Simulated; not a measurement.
## Single-point calculation, with input and output: Hf$_{4}$Pt$_{4}$H

System: Hf$_{4}$Pt$_{4}$H (9 atoms in the cell).
Method: DFT, PBE, plane waves, PAW, no spin polarisation.

The structure derives from an entry of the Crystallography Open Database.

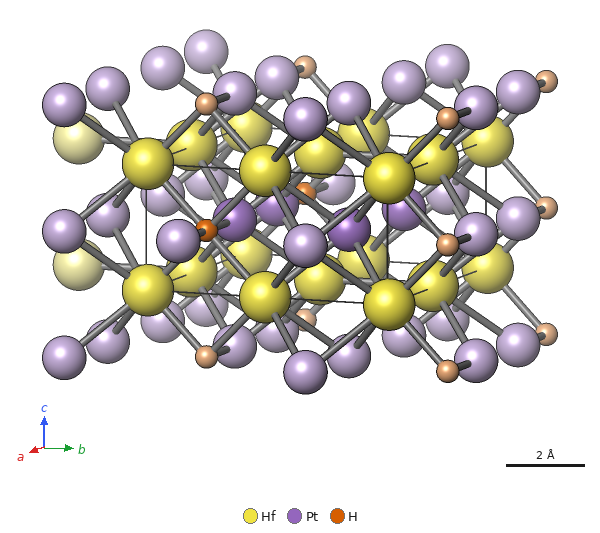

The input geometry (ball-and-stick view of the cell of the calculation, seen slightly off an axis; neighbours outside the cell are drawn fainter).

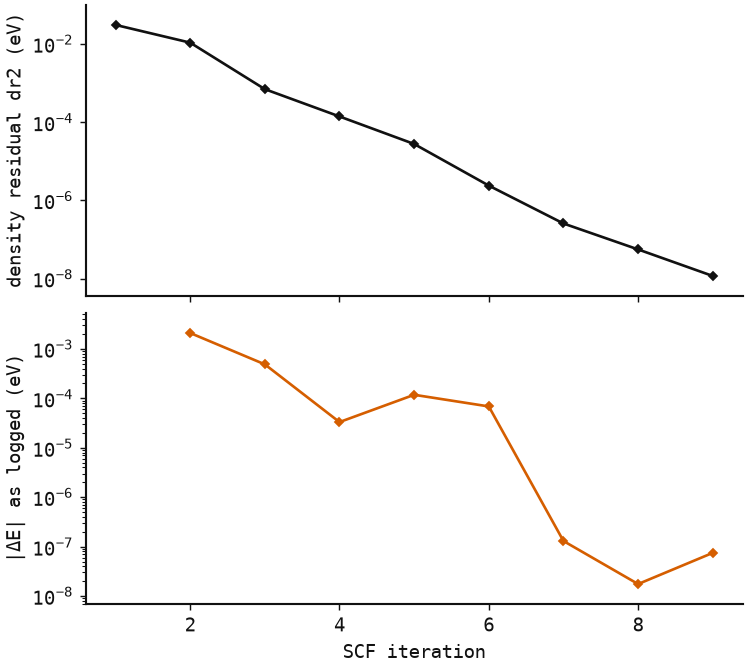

Convergence of the self-consistent field: density residual dr2 and size of the energy change against the SCF iteration. The residual falls at every step.

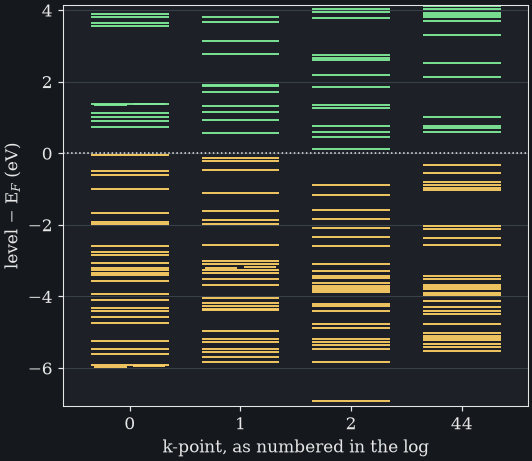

Kohn–Sham levels near the Fermi level (dotted) at the few k-points that the log prints; levels within 0.02 eV of each other stand side by side. The system is metallic on the full mesh.

The input and output of the run follow.

**Input file**
```yaml
crystal:
  lattice:
    - [6.8320371221, 0.0, 0.0]
    - [0.0, 6.6821924621, 0.0]
    - [0.0, 0.0, 3.2899842193]
  atoms:
    - { symbol: Hf, position: [0.0, 0.0070280019, 0.0] }
    - { symbol: Hf, position: [0.0, 0.4929719981, 0.0] }
    - { symbol: Hf, position: [0.5, -0.0166969643, 0.0] }
    - { symbol: Hf, position: [0.5, 0.5166969643, 0.0] }
    - { symbol: Pt, position: [0.2866449198, 0.25, 0.5] }
    - { symbol: Pt, position: [0.2203225831, 0.75, 0.5] }
    - { symbol: Pt, position: [0.7133550802, 0.25, 0.5] }
    - { symbol: Pt, position: [0.7796774169, 0.75, 0.5] }
    - { symbol: H, position: [0.0, 0.25, 0.5] }
basis:
  ecutwfc: 420
kpoints:
  mp_grid: { grid: [6, 6, 10], shift: [0.5, 0.5, 0.5] }
hamiltonian:
  xc: pbe
scf:
  occupations: { method: gaussian, width: 0.1 }
output:
  forces: true
  eigenvalues: true
  stress: true
```

Launch command:
```bash
dft run input.yaml --threads 2 --pin off --max-ram 5120MiB --backend cpu --events-out ev --progress --plain --runs-dir out
```

**The program's output**
```
Engine: dft, aarch64-unknown-linux-gnu
Pseudopotentials: kind: paw
Pseudopotential: Hf, paw, valence charge 26, recommended cutoff 420 eV (normal), Hf.paw
Pseudopotential: Pt, paw, valence charge 18, recommended cutoff 420 eV (normal), Pt.paw
Pseudopotential: H, paw, valence charge 1, recommended cutoff 420 eV (normal), H.paw
Functional definition: PBE
  parameter kappa = 0.804
  parameter beta = 0.06672455060314922
  exchange = pbe_x(kappa = kappa, mu = beta*pi^2/3)
  correlation = pbe_c(beta = beta)
Crystal: 9 atoms, lattice volume = 150.198 Å³
Basis set: ecut = 420 eV, 2931 PW (Γ), exchange–correlation on 96×90×48 points (8 copies of the dense FFT grid, shifted against one another)
Bands: 107, of which v1, the nominal top of the filled ones, is band 89 counted from 1 (88 counted from 0)
Symmetry: 8 space group operations
Space group: Pmmm (ITA 47), of the structure as read, at distance tolerance 5.3e-5 Å
k-points: 45 of 360
Non-local potential: Hf, projectors of the file, l = 0: 3, l = 1: 2, l = 2: 2, l = 3: 3
Non-local potential: Pt, projectors of the file, l = 0: 3, l = 1: 2, l = 2: 2, l = 3: 1
Non-local potential: H, projectors of the file, l = 0: 2, l = 1: 1
PAW form: soft (Blöchl's): semilocal exchange-correlation on the pseudo side does not see the compensation charge
PAW one-centre angular grid: Hf, 590 points (default); XC on 64 Gauss nodes
PAW one-centre angular grid: Pt, 590 points (default); XC on 64 Gauss nodes
PAW one-centre angular grid: H, 110 points (default); XC on 64 Gauss nodes
Initial density: superposition of atomic densities (neutral atoms: chi_scale 0, normalization atom), corrected by the library's trained network
Initial wavefunctions: pseudopotential atomic-orbital guess
Functional: x = pbe(κ = 0.804, μ = 0.2195149727645171), c = pbe(β = 0.06672455060314922)
SCF iter   1: F=—  HF=-113000.953438 eV  |F-HF|=—  |Δ(HF+E_count)|=         —  Δρ=4.21e-3  dr2=3.07e-2  ethr=1.77e-3  ⟨swp⟩=5.0  Hψ=14640  notcnv=0  defer=81
preconditioner: auto → Kerker (q_TF=auto, 2.804 Å⁻¹)  [metal: Δε(μ)=0.018 eV  Ē_g=14.975 eV  σ=0.100 eV  W_gap=0.10  n_scr=52 (ndim 8)  ℏωp=35.5 eV  f_vac=0.000  D(μ)=5.81/eV (n_scr^D=42)]
SCF iter   2: F=—  HF=-113000.955537 eV  |F-HF|=—  |Δ(HF+E_count)|=   2.10e-3  Δρ=2.39e-3  dr2=1.08e-2  ethr=1.73e-5  ⟨swp⟩=2.0  Hψ=6648  notcnv=0  defer=110
SCF iter   3: F=—  HF=-113000.955051 eV  |F-HF|=—  |Δ(HF+E_count)|=   4.87e-4  Δρ=4.83e-4  dr2=6.99e-4  ethr=6.11e-6  ⟨swp⟩=2.0  Hψ=5270  notcnv=0  defer=110
SCF iter   4: F=—  HF=-113000.955017 eV  |F-HF|=—  |Δ(HF+E_count)|=   3.31e-5  Δρ=2.55e-4  dr2=1.40e-4  ethr=3.95e-7  ⟨swp⟩=2.0  Hψ=8080  notcnv=0  defer=110
SCF iter   5: F=—  HF=-113000.954899 eV  |F-HF|=—  |Δ(HF+E_count)|=   1.18e-4  Δρ=1.04e-4  dr2=2.77e-5  ethr=7.90e-8  ⟨swp⟩=2.0  Hψ=8067  notcnv=0  defer=110
SCF iter   6: F=—  HF=-113000.954968 eV  |F-HF|=—  |Δ(HF+E_count)|=   6.86e-5  Δρ=2.93e-5  dr2=2.39e-6  ethr=1.57e-8  ⟨swp⟩=2.0  Hψ=5873  notcnv=0  defer=110
SCF iter   7: F=—  HF=-113000.954968 eV  |F-HF|=—  |Δ(HF+E_count)|=   1.30e-7  Δρ=8.59e-6  dr2=2.57e-7  ethr=1.35e-9  ⟨swp⟩=2.0  Hψ=6636  notcnv=0  defer=110
SCF iter   8: F=—  HF=-113000.954968 eV  |F-HF|=—  |Δ(HF+E_count)|=   1.75e-8  Δρ=5.07e-6  dr2=5.58e-8  ethr=5.65e-11  ⟨swp⟩=9.0  Hψ=22034  notcnv=0
SCF iter   9: F=-113000.954968 eV  HF=-113000.954968 eV  |F-HF|=1.00e-8  |Δ(HF+E_count)|=   7.48e-8  Δρ=2.05e-6  dr2=1.17e-8  ethr=3.15e-11  ⟨swp⟩=5.0  Hψ=14909  notcnv=0
SCF 1 converged in 9 iterations: F = -113000.954968 eV  dr2 = 1.17e-8
  greatest PAW one-centre occupation: 1.000 electrons in one spin orbital (limit 2), on the Pt atom at site 7 (counted from 0), in its partial waves of l = 0
SCF converged after 9 iterations
Free energy (F): -113000.954968 eV
Harris-Foulkes:  -113000.954968 eV  (|F-HF|=1.00e-8)
Internal energy: -113000.926084 eV  (E = F + TS)
E sigma→0 (E₀):  -113000.940526 eV
Entropy (-TS):   -0.028884 eV (-3.209 meV/atom)
Fermi energy:    21.740238 eV
--- Per-component energies (eV) ---
  E_band       = -384.491188
  E_kinetic    = 4254.730372
  E_local      = -26090.100023  (includes V_loc(G=0)·N_el)
  E_nonlocal   = -4183.017458
  E_hartree    = 11693.726657
  E_xc         = -2259.636337
  E_vxc        = -2292.052415  (∫ρ·V_xc dr)
  E_paw        = -65524.618741  (= ΣΔE_a)
  E_vpaw       = 4538.490267  (= ΣTr[D̂ρ^β])
  E_aug_tail   = -0.000310  (compensation charges beyond the density's cutoff)
  E_ewald      = -30892.010243
  E_smearing   = -0.028884  (= −TS)
  E_closure    = 0.000000  (closes the sum)
  Σ components = -113000.954968   (vs F -113000.954968, Δ=0.00e0)
--- Forces (eV/Å), atoms counted from 1 ---
  atom   1  Hf     0.00000000     0.01254796     0.00000000
  atom   2  Hf     0.00000000    -0.01254796     0.00000000
  atom   3  Hf     0.00000000     0.02340290     0.00000000
  atom   4  Hf     0.00000000    -0.02340290     0.00000000
  atom   5  Pt     0.02433410     0.00000000     0.00000000
  atom   6  Pt     0.00239171     0.00000000     0.00000000
  atom   7  Pt    -0.02433410     0.00000000     0.00000000
  atom   8  Pt    -0.00239171     0.00000000     0.00000000
  atom   9  H      0.00000000     0.00000000     0.00000000
  max |Σ_I F_I| component: 5.64e-18 eV/Å
--- Stress (GPa, compression-positive) ---
        0.005533       0.000000       0.000000
        0.000000       0.178081       0.000000
        0.000000       0.000000      -0.088590
  P = ⅓ Tr σ = 0.0317 GPa (0.317 kbar)
--- Band table (eV; the first three rows and the last of 45) ---
  k-point 0: bands = ["-77.1640", "-77.1613", "-77.0662", "-77.0646", "-40.8589", "-40.8484", "-40.7814", "-40.7672", "-31.5074", "-31.4332", "-31.3532", "-31.3480", "-31.3079", "-31.3044", "-31.3010", "-31.2867", "-31.2828", "-31.2547", "-31.2525", "-31.2499", "-9.6852", "-9.5984", "-9.5913", "-9.5433", "-9.4092", "-9.3921", "-9.3704", "-9.3691", "-9.3462", "-9.2946", "-9.2935", "-9.2671", "9.1609", "9.1839", "9.1842", "9.1849", "9.1860", "9.1861", "9.1874", "9.2000", "9.2038", "9.2055", "9.2074", "9.2081", "9.2083", "9.2100", "9.2453", "9.2647", "9.2677", "9.2683", "9.2689", "9.2706", "9.2723", "9.2863", "9.2879", "9.2886", "9.2894", "9.2895", "9.2912", "9.2929", "12.0200", "14.4445", "15.7678", "15.7857", "15.8243", "16.1229", "16.2618", "16.4836", "16.9866", "17.1538", "17.3445", "17.4254", "17.6504", "17.7996", "18.1615", "18.3376", "18.3986", "18.4932", "18.5445", "18.6704", "18.9001", "18.9769", "19.1587", "19.7731", "19.8295", "20.0847", "20.7476", "21.1322", "21.2527", "21.6866", "22.4848", "22.6406", "22.7449", "22.8756", "23.0952", "23.1120", "23.1246", "25.3054", "25.3791", "25.5573", "25.6444", "25.8862", "26.0659", "26.2059", "26.2573", "26.5079", "26.7468"]
  k-point 1: bands = ["-77.1639", "-77.1612", "-77.0661", "-77.0645", "-40.8566", "-40.8461", "-40.7792", "-40.7650", "-31.5070", "-31.4327", "-31.3530", "-31.3474", "-31.3139", "-31.3072", "-31.3040", "-31.2863", "-31.2822", "-31.2608", "-31.2561", "-31.2520", "-9.6761", "-9.5929", "-9.5820", "-9.5400", "-9.4503", "-9.4246", "-9.4045", "-9.3650", "-9.3488", "-9.3409", "-9.3205", "-9.2901", "9.1657", "9.1810", "9.1860", "9.1873", "9.1884", "9.1898", "9.1905", "9.1985", "9.2012", "9.2024", "9.2029", "9.2054", "9.2078", "9.2107", "9.2483", "9.2649", "9.2652", "9.2717", "9.2722", "9.2743", "9.2747", "9.2824", "9.2848", "9.2855", "9.2885", "9.2897", "9.2904", "9.2916", "12.3210", "14.5655", "15.8960", "16.0477", "16.2018", "16.2673", "16.4686", "16.5426", "16.7793", "17.3486", "17.3801", "17.4629", "17.5706", "17.7005", "18.0692", "18.2345", "18.4004", "18.4922", "18.5468", "18.5657", "18.6365", "18.7432", "19.1777", "19.7540", "19.8804", "20.1141", "20.6390", "21.2809", "21.5162", "21.6188", "22.3167", "22.6733", "22.8882", "23.0708", "23.4450", "23.6138", "23.6415", "24.5257", "24.8763", "25.4161", "25.5522", "25.9748", "26.1913", "26.4129", "26.4476", "26.8498", "27.0711"]
  k-point 2: bands = ["-77.1637", "-77.1610", "-77.0659", "-77.0643", "-40.8530", "-40.8423", "-40.7756", "-40.7613", "-31.5064", "-31.4319", "-31.3527", "-31.3464", "-31.3236", "-31.3171", "-31.3035", "-31.2858", "-31.2813", "-31.2706", "-31.2662", "-31.2511", "-9.6617", "-9.5836", "-9.5669", "-9.5432", "-9.5345", "-9.5112", "-9.4368", "-9.4057", "-9.3970", "-9.3584", "-9.3322", "-9.2829", "9.1707", "9.1764", "9.1869", "9.1903", "9.1926", "9.1950", "9.1955", "9.1958", "9.1961", "9.1976", "9.2016", "9.2034", "9.2074", "9.2123", "9.2526", "9.2582", "9.2654", "9.2736", "9.2782", "9.2783", "9.2787", "9.2802", "9.2814", "9.2826", "9.2884", "9.2887", "9.2899", "9.2911", "12.8008", "14.8135", "15.9153", "16.2765", "16.3844", "16.4645", "16.5543", "16.8460", "16.9682", "17.3351", "17.4650", "17.5340", "17.8706", "17.9313", "17.9644", "18.0254", "18.1268", "18.2529", "18.3221", "18.4517", "18.6390", "19.1517", "19.4012", "19.6603", "19.9014", "20.1488", "20.5622", "20.8416", "21.8728", "22.1938", "22.3308", "22.5105", "23.0051", "23.0912", "23.5911", "23.9264", "24.3579", "24.3956", "24.4875", "25.5064", "25.6938", "25.7662", "26.2419", "26.4124", "26.6043", "26.9679", "27.0129"]
  k-point 44: bands = ["-77.1633", "-77.1606", "-77.0655", "-77.0639", "-40.8438", "-40.8392", "-40.7679", "-40.7574", "-31.5029", "-31.4331", "-31.3501", "-31.3430", "-31.3393", "-31.3330", "-31.3005", "-31.2868", "-31.2865", "-31.2824", "-31.2820", "-31.2517", "-9.6772", "-9.6593", "-9.5708", "-9.5636", "-9.5488", "-9.5160", "-9.4833", "-9.4721", "-9.4626", "-9.4006", "-9.3795", "-9.3273", "9.1684", "9.1762", "9.1878", "9.1894", "9.1939", "9.1941", "9.1942", "9.1972", "9.1989", "9.2004", "9.2030", "9.2049", "9.2114", "9.2137", "9.2516", "9.2581", "9.2623", "9.2700", "9.2750", "9.2799", "9.2803", "9.2804", "9.2805", "9.2849", "9.2883", "9.2907", "9.2920", "9.2937", "13.7831", "16.2142", "16.3201", "16.4198", "16.5358", "16.5865", "16.6225", "16.7060", "16.9837", "17.2366", "17.3448", "17.4542", "17.6082", "17.7887", "17.8363", "17.9503", "18.0180", "18.0702", "18.2395", "18.3238", "19.1757", "19.3765", "19.6345", "19.7201", "20.7104", "20.7714", "20.8545", "20.9273", "21.1801", "21.4154", "22.3218", "22.4350", "22.5098", "22.7512", "23.8650", "24.2739", "25.0321", "25.4345", "25.5533", "25.5981", "25.6720", "25.7765", "25.8537", "26.3366", "27.6454", "27.8514", "27.9584"]
```

**Results in brief**

| quantity | value |
| --- | --- |
| outcome | converged |
| space group (tolerance 0.01 Å) | Pmmm (47) |
| electrons treated | 177 |
| free energy | −113000.9550 eV |
| Fermi energy | 21.740 eV |
| gap on the k-point mesh | none (metallic) |
| pressure | 0.03 GPa |
| largest force (length of the vector) | 0.024 eV/Å |
| hardware | 2 threads of Arm Neoverse V2, 24 GiB of memory available, shared host |
| wall time | 23 s (CPU time 45 s) |
| peak memory | 0.82 GiB |

**Notes**

Settings chosen away from the usual ones: kpoints.mp_grid.shift set to [0.5, 0.5, 0.5]. Spin–orbit coupling is left out, which matters for Hf and Pt.
